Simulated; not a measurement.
SnSe$_{2}$: geometry relaxation (part 1 of 2)

The run: geometry relaxation of SnSe$_{2}$ (3 atoms in the cell). Method and program: DFT PBE, scalar-relativistic, plane waves, PAW, no spin polarisation.

The structure derives from an entry of the Crystallography Open Database. It belongs to a series of runs on one base structure; here: cell and atoms relaxed tightly for response. Figures and captions count atoms from 1; the log counts them from 0 in places.

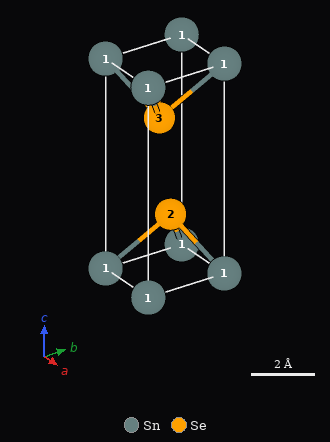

The input geometry (ball-and-stick view of the cell of the calculation, seen slightly off an axis; atoms are numbered from 1 in the order of the input).

## The input
```yaml
crystal:
  lattice:
    - [3.8717660158, 0.0, 0.0]
    - [-1.9358830079, 3.3530477272, 0.0]
    - [0.0, 0.0, 6.9878660605]
  atoms:
    - { symbol: Sn, position: [0.0, 0.0, 0.0] }
    - { symbol: Se, position: [0.3333333333, 0.6666666667, 0.2281519229] }
    - { symbol: Se, position: [0.6666666667, 0.3333333333, 0.7718480771] }
basis:
  ecutwfc: 420
kpoints:
  mp_grid: { grid: [12, 12, 4] }
hamiltonian:
  xc: pbe
scf:
  occupations: { method: fixed }
output:
  forces: true
  stress: true
  eigenvalues: true
relax:
  adjacent_minimum: "off"
  f_tol: 0.001
  max_steps: 60
  cell: { stress_tol: 0.01 }
```

Run on 1 thread of AMD EPYC (Zen 3), 189 GiB of memory available, shared host.

Launch command:
```bash
dft run input.yaml --threads 1 --pin off --max-ram 3072MiB --backend cpu --events-out ev --progress --plain --runs-dir out
```

## Output
```
Engine: dft, x86_64-unknown-linux-gnu
Pseudopotentials: kind: paw
Pseudopotential: Sn, paw, valence charge 14, recommended cutoff 420 eV (normal), Sn.paw
Pseudopotential: Se, paw, valence charge 16, recommended cutoff 420 eV (normal), Se.paw
Functional definition: PBE
  parameter kappa = 0.804
  parameter beta = 0.06672455060314922
  exchange = pbe_x(kappa = kappa, mu = beta*pi^2/3)
  correlation = pbe_c(beta = beta)
Crystal: 3 atoms, lattice volume = 90.718 Å³
Basis set: ecut = 420 eV, 1787 PW (Γ), exchange–correlation on 54×54×96 points (8 copies of the dense FFT grid, shifted against one another)
Bands: 28, of which v1, the nominal top of the filled ones, is band 23 counted from 1 (22 counted from 0)
Symmetry: 12 space group operations
Space group: P-3m1 (ITA 164), of the structure as read, at distance tolerance 4.5e-5 Å
k-points: 69 of 576
Non-local potential: Sn, projectors of the file, l = 0: 2, l = 1: 2, l = 2: 2, l = 3: 2
Non-local potential: Se, projectors of the file, l = 0: 2, l = 1: 2, l = 2: 3, l = 3: 1
PAW form: soft (Blöchl's): semilocal exchange-correlation on the pseudo side does not see the compensation charge
PAW one-centre angular grid: Sn, 590 points (default); XC on 64 Gauss nodes
PAW one-centre angular grid: Se, 590 points (default); XC on 64 Gauss nodes
Initial density: superposition of atomic densities (neutral atoms: chi_scale 0, normalization atom), corrected by the library's trained network
Initial wavefunctions: pseudopotential atomic-orbital guess
Functional: x = pbe(κ = 0.804, μ = 0.2195149727645171), c = pbe(β = 0.06672455060314922)
SCF iter   1: F=—  HF=-16963.398124 eV  |F-HF|=—  |Δ(HF+E_count)|=         —  Δρ=1.42e-3  dr2=3.11e-3  ethr=1.77e-3  ⟨swp⟩=5.0  Hψ=7039  notcnv=0  defer=202
preconditioner: auto → Resta (q_TF=auto, 2.436 Å⁻¹)  ε∞=2.6  [insulator: Δε(μ)=0.709 eV  Ē_g=15.856 eV  n_scr=22 (ndim 8)  ℏωp=19.9 eV  f_vac=0.192  ε∞_Penn≈2.6]
SCF iter   2: F=—  HF=-16963.397160 eV  |F-HF|=—  |Δ(HF+E_count)|=   9.63e-4  Δρ=6.54e-4  dr2=2.00e-4  ethr=6.76e-6  ⟨swp⟩=3.0  Hψ=4246  notcnv=0  defer=204
SCF iter   3: F=—  HF=-16963.397330 eV  |F-HF|=—  |Δ(HF+E_count)|=   1.69e-4  Δρ=3.40e-4  dr2=4.90e-5  ethr=4.34e-7  ⟨swp⟩=2.0  Hψ=3580  notcnv=0  defer=203
SCF iter   4: F=—  HF=-16963.397386 eV  |F-HF|=—  |Δ(HF+E_count)|=   5.67e-5  Δρ=8.13e-5  dr2=4.14e-6  ethr=1.06e-7  ⟨swp⟩=2.0  Hψ=2455  notcnv=0  defer=134
SCF iter   5: F=—  HF=-16963.397396 eV  |F-HF|=—  |Δ(HF+E_count)|=   9.47e-6  Δρ=1.59e-5  dr2=2.93e-7  ethr=9.01e-9  ⟨swp⟩=2.0  Hψ=3254  notcnv=0  defer=158
SCF iter   6: F=-16963.397397 eV  HF=-16963.397397 eV  |F-HF|=1.13e-7  |Δ(HF+E_count)|=   1.04e-6  Δρ=5.13e-6  dr2=4.79e-8  ethr=2.17e-10  ⟨swp⟩=10.8  Hψ=10731  notcnv=0
SCF 1 converged in 6 iterations: F = -16963.397397 eV  dr2 = 4.79e-8
  greatest PAW one-centre occupation: 1.000 electrons in one spin orbital (limit 2), on the Se atom at site 2 (counted from 0), in its partial waves of l = 2
relax step   1: F+E_penalty+E_count = -16963.39739693 eV  Δ(F+E_penalty+E_count) = +0.000e0 eV  max|allowed force component| = 3.330e-3 eV/Å  Δτ_max = 0.0000 Å  P = +0.014 GPa  Ω = 90.718 Å³  (6 SCF iters, dr2 threshold 1.00e-7 eV, accepted)
Crystal: 3 atoms, lattice volume = 90.722 Å³
Initial density: handed on by an earlier stage of this run
Initial wavefunctions: those handed on with the density
iter 1 solved again at ethr=1.03e-8 eV; its pass at ethr=3.10e-3 eV (dr2=4.75e-6 eV) is discarded
SCF iter   1: F=—  HF=-16963.397420 eV  |F-HF|=—  |Δ(HF+E_count)|=         —  Δρ=6.22e-5  dr2=4.87e-6  ethr=1.03e-8  ⟨swp⟩=2.6  Hψ=7825  notcnv=0  defer=69
preconditioner: auto → Resta (q_TF=auto, 2.436 Å⁻¹)  ε∞=2.6  [insulator: Δε(μ)=0.697 eV  Ē_g=15.873 eV  n_scr=22 (ndim 8)  ℏωp=19.9 eV  f_vac=0.193  ε∞_Penn≈2.6]
SCF iter   2: F=—  HF=-16963.397391 eV  |F-HF|=—  |Δ(HF+E_count)|=   2.81e-5  Δρ=2.86e-5  dr2=8.36e-7  ethr=1.03e-8  ⟨swp⟩=2.0  Hψ=2191  notcnv=0  defer=69
SCF iter   3: F=—  HF=-16963.397391 eV  |F-HF|=—  |Δ(HF+E_count)|=   1.50e-7  Δρ=8.53e-6  dr2=1.03e-7  ethr=1.82e-9  ⟨swp⟩=2.0  Hψ=2415  notcnv=0  defer=69
SCF iter   4: F=—  HF=-16963.397391 eV  |F-HF|=—  |Δ(HF+E_count)|=   6.83e-9  Δρ=2.71e-6  dr2=6.73e-9  ethr=2.25e-10  ⟨swp⟩=2.0  Hψ=3415  notcnv=0  defer=69
SCF iter   5: F=-16963.397391 eV  HF=-16963.397391 eV  |F-HF|=8.33e-10  |Δ(HF+E_count)|=   3.61e-9  Δρ=9.28e-7  dr2=8.77e-10  ethr=4.17e-12  ⟨swp⟩=7.9  Hψ=9604  notcnv=0
SCF 2 converged in 5 iterations: F = -16963.397391 eV  dr2 = 8.77e-10
relax step   2: F+E_penalty+E_count = -16963.39739136 eV  Δ(F+E_penalty+E_count) = +5.573e-6 eV  max|allowed force component| = 7.781e-3 eV/Å  Δτ_max = 0.0009 Å  P = -0.015 GPa  Ω = 90.722 Å³  energy of the carried Pulay correction = -6.797e-7 eV  (5 SCF iters, dr2 threshold 1.92e-9 eV, rejected (line search))
Crystal: 3 atoms, lattice volume = 90.730 Å³
iter 1 solved again at ethr=7.23e-9 eV; its pass at ethr=3.10e-3 eV (dr2=3.32e-6 eV) is discarded
SCF iter   1: F=—  HF=-16963.397425 eV  |F-HF|=—  |Δ(HF+E_count)|=         —  Δρ=5.05e-5  dr2=3.35e-6  ethr=7.23e-9  ⟨swp⟩=2.2  Hψ=7873  notcnv=0  defer=69
preconditioner: auto → Resta (q_TF=auto, 2.436 Å⁻¹)  ε∞=2.6  [insulator: Δε(μ)=0.700 eV  Ē_g=15.875 eV  n_scr=22 (ndim 8)  ℏωp=19.9 eV  f_vac=0.193  ε∞_Penn≈2.6]
SCF iter   2: F=—  HF=-16963.397397 eV  |F-HF|=—  |Δ(HF+E_count)|=   2.81e-5  Δρ=2.27e-5  dr2=5.24e-7  ethr=7.23e-9  ⟨swp⟩=2.0  Hψ=2192  notcnv=0  defer=69
SCF iter   3: F=—  HF=-16963.397397 eV  |F-HF|=—  |Δ(HF+E_count)|=   1.42e-7  Δρ=6.63e-6  dr2=6.42e-8  ethr=1.14e-9  ⟨swp⟩=2.0  Hψ=2409  notcnv=0  defer=69
SCF iter   4: F=—  HF=-16963.397397 eV  |F-HF|=—  |Δ(HF+E_count)|=   6.55e-9  Δρ=2.07e-6  dr2=4.77e-9  ethr=1.40e-10  ⟨swp⟩=2.3  Hψ=3252  notcnv=0  defer=69
SCF iter   5: F=—  HF=-16963.397397 eV  |F-HF|=—  |Δ(HF+E_count)|=  3.86e-10  Δρ=7.28e-7  dr2=6.22e-10  ethr=1.04e-11  ⟨swp⟩=2.0  Hψ=3450  notcnv=0  defer=69
SCF iter   6: F=—  HF=-16963.397397 eV  |F-HF|=—  |Δ(HF+E_count)|=  3.06e-10  Δρ=2.10e-7  dr2=4.97e-11  ethr=1.35e-12  ⟨swp⟩=2.0  Hψ=3450  notcnv=0  defer=69
SCF iter   7: F=—  HF=-16963.397397 eV  |F-HF|=—  |Δ(HF+E_count)|=  8.73e-11  Δρ=6.82e-8  dr2=4.06e-12  ethr=1.00e-12  ⟨swp⟩=1.7  Hψ=1936  notcnv=0  defer=69
SCF iter   8: F=-16963.397397 eV  HF=-16963.397397 eV  |F-HF|=3.64e-12  |Δ(HF+E_count)|=  1.09e-11  Δρ=1.12e-8  dr2=1.38e-13  ethr=1.00e-12  ⟨swp⟩=8.6  Hψ=10194  notcnv=0
SCF 3 converged in 8 iterations: F = -16963.397397 eV  dr2 = 1.38e-13
relax step   3: F+E_penalty+E_count = -16963.39739680 eV  Δ(F+E_penalty+E_count) = +1.311e-7 eV  max|allowed force component| = 1.828e-4 eV/Å  Δτ_max = 0.0001 Å  P = +0.004 GPa  Ω = 90.730 Å³  energy of the carried Pulay correction = -2.051e-6 eV  (8 SCF iters, accepted)
Initial wavefunctions: pseudopotential atomic-orbital guess (no wavefunctions were taken with the density)
iter 1 solved again at ethr=1.07e-7 eV; its pass at ethr=3.10e-3 eV (dr2=4.92e-5 eV) is discarded
SCF iter   1: F=—  HF=-16963.397426 eV  |F-HF|=—  |Δ(HF+E_count)|=         —  Δρ=3.40e-7  dr2=7.08e-11  ethr=1.07e-7  ⟨swp⟩=3.0  Hψ=12543  notcnv=0  defer=203
eigensolver tolerance schedule: the retry pair's looser diagonalisation over-reported the residual by 695906.94 of it (diagonalisation noise at an unbounded share of the residual, at the tolerance the schedule requests for it); recorded, not acted on — ethr = c·dr2/N_el stays at c = 1.0e-1
preconditioner: auto → Resta (q_TF=auto, 2.436 Å⁻¹)  ε∞=2.6  [insulator: Δε(μ)=0.700 eV  Ē_g=15.877 eV  n_scr=22 (ndim 8)  ℏωp=19.9 eV  f_vac=0.193  ε∞_Penn≈2.6]
SCF iter   2: F=—  HF=-16963.397398 eV  |F-HF|=—  |Δ(HF+E_count)|=   2.81e-5  Δρ=2.18e-7  dr2=3.91e-11  ethr=1.00e-12  ⟨swp⟩=3.5  Hψ=4519  notcnv=0  defer=123
SCF iter   3: F=—  HF=-16963.397398 eV  |F-HF|=—  |Δ(HF+E_count)|=  7.28e-12  Δρ=1.44e-7  dr2=1.22e-11  ethr=1.00e-12  ⟨swp⟩=1.0  Hψ=1863  notcnv=0  defer=123
SCF iter   4: F=-16963.397398 eV  HF=-16963.397398 eV  |F-HF|=0.00e0  |Δ(HF+E_count)|=  7.28e-12  Δρ=2.99e-8  dr2=2.11e-13  ethr=1.00e-12  ⟨swp⟩=10.4  Hψ=12022  notcnv=0
SCF 4 converged in 4 iterations: F = -16963.397398 eV  dr2 = 2.11e-13
relax step   4: F+E_penalty+E_count = -16963.39739833 eV  Δ(F+E_penalty+E_count) = -1.527e-6 eV  max|allowed force component| = 1.820e-4 eV/Å  Δτ_max = 0.0000 Å  P = +0.004 GPa  Ω = 90.730 Å³  stress off target by 1.01e-2 GPa  SCF on the basis re-selected at this cell (its energy is not comparable with the rows above)  (4 SCF iters)
basis re-selected at this cell: Δ(F+E_penalty+E_count) = -1.527e-6 eV, ΔP = -0.000 GPa vs the last step (what re-selecting the basis moved, of the pressure what is left beyond the Pulay correction that the steps carried, after the strain that the cell walked since its last selection, with what the two solves' SCF thresholds leave and, on support functions, any second-order correction that the steps lacked; it is no measure of the basis error at this ecutwfc). This SCF's stress stands 1.01e-2 GPa from its target on what of the cell is left free (relax.cell.stress_tol is 1.00e-2 GPa) and its largest allowed force component is 1.82e-4 eV/Å (relax.f_tol is 1.00e-3 eV/Å): not within both, so this SCF does not close the relaxation
Crystal: 3 atoms, lattice volume = 90.756 Å³
iter 1 solved again at ethr=1.09e-9 eV; its pass at ethr=3.10e-3 eV (dr2=5.00e-7 eV) is discarded
SCF iter   1: F=—  HF=-16963.397422 eV  |F-HF|=—  |Δ(HF+E_count)|=         —  Δρ=2.19e-5  dr2=4.09e-7  ethr=1.09e-9  ⟨swp⟩=3.0  Hψ=8472  notcnv=0  defer=69
preconditioner: auto → Resta (q_TF=auto, 2.436 Å⁻¹)  ε∞=2.6  [insulator: Δε(μ)=0.700 eV  Ē_g=15.874 eV  n_scr=22 (ndim 8)  ℏωp=19.9 eV  f_vac=0.193  ε∞_Penn≈2.6]
SCF iter   2: F=—  HF=-16963.397395 eV  |F-HF|=—  |Δ(HF+E_count)|=   2.73e-5  Δρ=1.01e-5  dr2=5.03e-8  ethr=8.89e-10  ⟨swp⟩=2.0  Hψ=2209  notcnv=0  defer=69
SCF iter   3: F=—  HF=-16963.397395 eV  |F-HF|=—  |Δ(HF+E_count)|=  1.53e-10  Δρ=3.13e-6  dr2=5.40e-9  ethr=1.09e-10  ⟨swp⟩=2.9  Hψ=3378  notcnv=0  defer=69
SCF iter   4: F=—  HF=-16963.397395 eV  |F-HF|=—  |Δ(HF+E_count)|=   3.29e-9  Δρ=7.10e-7  dr2=5.27e-10  ethr=1.17e-11  ⟨swp⟩=2.8  Hψ=3354  notcnv=0  defer=69
SCF iter   5: F=-16963.397395 eV  HF=-16963.397395 eV  |F-HF|=5.46e-11  |Δ(HF+E_count)|=  4.98e-10  Δρ=1.90e-7  dr2=4.62e-11  ethr=1.00e-12  ⟨swp⟩=7.0  Hψ=9548  notcnv=0
SCF 5 converged in 5 iterations: F = -16963.397395 eV  dr2 = 4.62e-11
relax step   5: F+E_penalty+E_count = -16963.39739499 eV  Δ(F+E_penalty+E_count) = +3.335e-6 eV  max|allowed force component| = 9.156e-4 eV/Å  Δτ_max = 0.0003 Å  P = -0.000 GPa  Ω = 90.756 Å³  energy of the carried Pulay correction = -4.655e-6 eV  (5 SCF iters, dr2 threshold 2.54e-10 eV, accepted)
Crystal: 3 atoms, lattice volume = 90.878 Å³
iter 1 solved again at ethr=3.14e-8 eV; its pass at ethr=3.10e-3 eV (dr2=1.44e-5 eV) is discarded
SCF iter   1: F=—  HF=-16963.397407 eV  |F-HF|=—  |Δ(HF+E_count)|=         —  Δρ=1.19e-4  dr2=1.21e-5  ethr=3.14e-8  ⟨swp⟩=3.0  Hψ=8428  notcnv=0  defer=128
preconditioner: auto → Resta (q_TF=auto, 2.436 Å⁻¹)  ε∞=2.6  [insulator: Δε(μ)=0.700 eV  Ē_g=15.872 eV  n_scr=22 (ndim 8)  ℏωp=19.9 eV  f_vac=0.195  ε∞_Penn≈2.6]
SCF iter   2: F=—  HF=-16963.397378 eV  |F-HF|=—  |Δ(HF+E_count)|=   2.90e-5  Δρ=5.38e-5  dr2=1.39e-6  ethr=2.64e-8  ⟨swp⟩=2.0  Hψ=2231  notcnv=0  defer=69
SCF iter   3: F=—  HF=-16963.397377 eV  |F-HF|=—  |Δ(HF+E_count)|=   6.03e-7  Δρ=1.70e-5  dr2=1.49e-7  ethr=3.01e-9  ⟨swp⟩=3.0  Hψ=3435  notcnv=0  defer=69
SCF iter   4: F=—  HF=-16963.397377 eV  |F-HF|=—  |Δ(HF+E_count)|=   8.94e-8  Δρ=3.94e-6  dr2=1.51e-8  ethr=3.24e-10  ⟨swp⟩=2.0  Hψ=3442  notcnv=0  defer=69
SCF iter   5: F=—  HF=-16963.397377 eV  |F-HF|=—  |Δ(HF+E_count)|=   1.33e-8  Δρ=1.06e-6  dr2=1.44e-9  ethr=3.28e-11  ⟨swp⟩=2.0  Hψ=3450  notcnv=0  defer=69
SCF iter   6: F=—  HF=-16963.397377 eV  |F-HF|=—  |Δ(HF+E_count)|=   2.03e-9  Δρ=3.66e-7  dr2=2.03e-10  ethr=3.13e-12  ⟨swp⟩=2.0  Hψ=3450  notcnv=0  defer=69
SCF iter   7: F=—  HF=-16963.397377 eV  |F-HF|=—  |Δ(HF+E_count)|=  6.48e-10  Δρ=9.74e-8  dr2=1.09e-11  ethr=1.00e-12  ⟨swp⟩=2.0  Hψ=2322  notcnv=0  defer=69
SCF iter   8: F=-16963.397377 eV  HF=-16963.397377 eV  |F-HF|=3.64e-12  |Δ(HF+E_count)|=  4.37e-11  Δρ=2.50e-8  dr2=6.33e-13  ethr=1.00e-12  ⟨swp⟩=10.0  Hψ=10593  notcnv=0
SCF 6 converged in 8 iterations: F = -16963.397377 eV  dr2 = 6.33e-13
relax step   6: F+E_penalty+E_count = -16963.39737744 eV  Δ(F+E_penalty+E_count) = +1.755e-5 eV  max|allowed force component| = 2.736e-3 eV/Å  Δτ_max = 0.0020 Å  P = -0.009 GPa  Ω = 90.878 Å³  energy of the carried Pulay correction = -2.632e-5 eV  (8 SCF iters, accepted)
Crystal: 3 atoms, lattice volume = 90.979 Å³
iter 1 solved again at ethr=2.63e-8 eV; its pass at ethr=3.10e-3 eV (dr2=1.21e-5 eV) is discarded
SCF iter   1: F=—  HF=-16963.397389 eV  |F-HF|=—  |Δ(HF+E_count)|=         —  Δρ=1.10e-4  dr2=1.04e-5  ethr=2.63e-8  ⟨swp⟩=3.0  Hψ=8342  notcnv=0  defer=115
preconditioner: auto → Resta (q_TF=auto, 2.435 Å⁻¹)  ε∞=2.6  [insulator: Δε(μ)=0.700 eV  Ē_g=15.872 eV  n_scr=22 (ndim 8)  ℏωp=19.9 eV  f_vac=0.196  ε∞_Penn≈2.6]
SCF iter   2: F=—  HF=-16963.397361 eV  |F-HF|=—  |Δ(HF+E_count)|=   2.77e-5  Δρ=4.93e-5  dr2=1.17e-6  ethr=2.25e-8  ⟨swp⟩=2.0  Hψ=2232  notcnv=0  defer=69
SCF iter   3: F=—  HF=-16963.397362 eV  |F-HF|=—  |Δ(HF+E_count)|=   3.11e-7  Δρ=1.55e-5  dr2=1.23e-7  ethr=2.54e-9  ⟨swp⟩=2.9  Hψ=3398  notcnv=0  defer=69
SCF iter   4: F=—  HF=-16963.397362 eV  |F-HF|=—  |Δ(HF+E_count)|=   6.91e-8  Δρ=3.65e-6  dr2=1.25e-8  ethr=2.68e-10  ⟨swp⟩=2.0  Hψ=3450  notcnv=0  defer=69
SCF iter   5: F=—  HF=-16963.397362 eV  |F-HF|=—  |Δ(HF+E_count)|=   9.95e-9  Δρ=1.00e-6  dr2=1.28e-9  ethr=2.73e-11  ⟨swp⟩=2.0  Hψ=3450  notcnv=0  defer=69
SCF iter   6: F=-16963.397362 eV  HF=-16963.397362 eV  |F-HF|=4.33e-10  |Δ(HF+E_count)|=   1.60e-9  Δρ=3.24e-7  dr2=1.73e-10  ethr=1.02e-12  ⟨swp⟩=8.6  Hψ=9758  notcnv=0
SCF 7 converged in 6 iterations: F = -16963.397362 eV  dr2 = 1.73e-10
relax step   7: F+E_penalty+E_count = -16963.39736179 eV  Δ(F+E_penalty+E_count) = +1.565e-5 eV  max|allowed force component| = 2.092e-3 eV/Å  Δτ_max = 0.0019 Å  P = -0.007 GPa  Ω = 90.979 Å³  energy of the carried Pulay correction = -4.412e-5 eV  (6 SCF iters, dr2 threshold 4.68e-10 eV, accepted)
Crystal: 3 atoms, lattice volume = 91.021 Å³
iter 1 solved again at ethr=5.91e-9 eV; its pass at ethr=3.10e-3 eV (dr2=2.72e-6 eV) is discarded
```

The PBE cell relaxation behind this (3 atoms in its input) took 1.8 min of wall time on one thread of AMD EPYC (Zen 3). The machine was shared, so the time is rough. The program was a development build.
